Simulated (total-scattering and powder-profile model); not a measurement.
# BaCo₂As₂: G(r) from the crystal structure

BaCo₂As₂, tetragonal, space group I4/mmm (No. 139); a = 4.002 Å and c = 12.391 Å (computed by DFT). G(r) = 4πr(ρ(r) − ρ₀) was simulated for X-rays from the atoms' positions and thermal motion, cut at Q = 24 Å⁻¹ as a measurement would be.

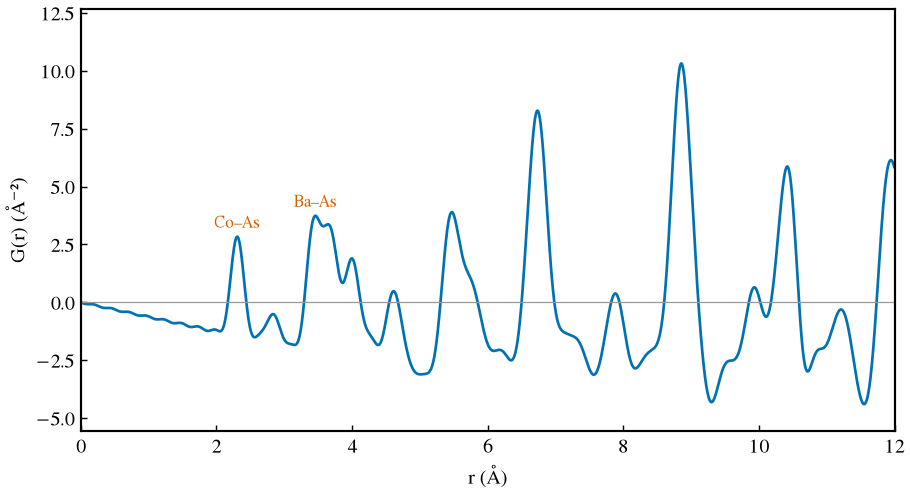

Co–As pairs make the first peak, at 2.31 Å. In the structure Co has four As neighbours at 2.31 Å. Next come Co–Co pairs at 2.83 Å. With X-rays a pair counts by the product of its electrons: Ba–Ba weighs 4.3 times as much as Co–Co. Below the first distance there are no pairs, so G(r) falls along −4πρ₀r, here with ρ₀ = 0.050 atoms/Å³; the ripples on that line and between the peaks come from the cut at Q = 24 Å⁻¹.

| pair | distance (Å) | neighbours per first atom |
| --- | --- | --- |
| Co–As | 2.31 | 4 |
| Co–Co | 2.83 | 4 |
| Ba–As | 3.43 | 8 |
| As–As | 3.65 | 4 |
| Ba–Co | 3.69 | 8 |
| As–As | 3.89 to 4.00 | 5 |
| Ba–Ba | 4.00 | 4 |
